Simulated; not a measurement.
# Sc₂FeS₄: crystal structure

Sc₂FeS₄, cubic, space group Fd3̄m (No. 227), a = 10.207 Å. This is the relaxed structure, by LDA.

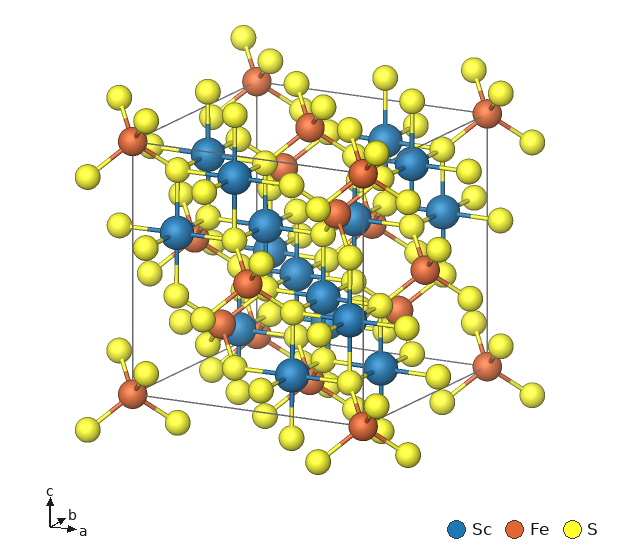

The frame is the conventional cell. Atoms beyond the cell are drawn where they complete the neighbours of those inside.

**By how many S atoms is Sc surrounded, and in which shape?** Six S, at the corners of an octahedron, 2.53 Å away.

**How many S atoms surround each Fe, and how are they arranged?** Four S, at the corners of a regular tetrahedron, 2.24 Å away.

**And seen from S: to which atoms is it bound?** To one Fe and three Sc.

The run (cell relaxation, LDA, spin-polarised, Sc2FeS4, 14 atoms, k-mesh 8×8×8, cutoff 420 eV) took 2.3 min on 8 threads of Arm Neoverse V1, shared host.
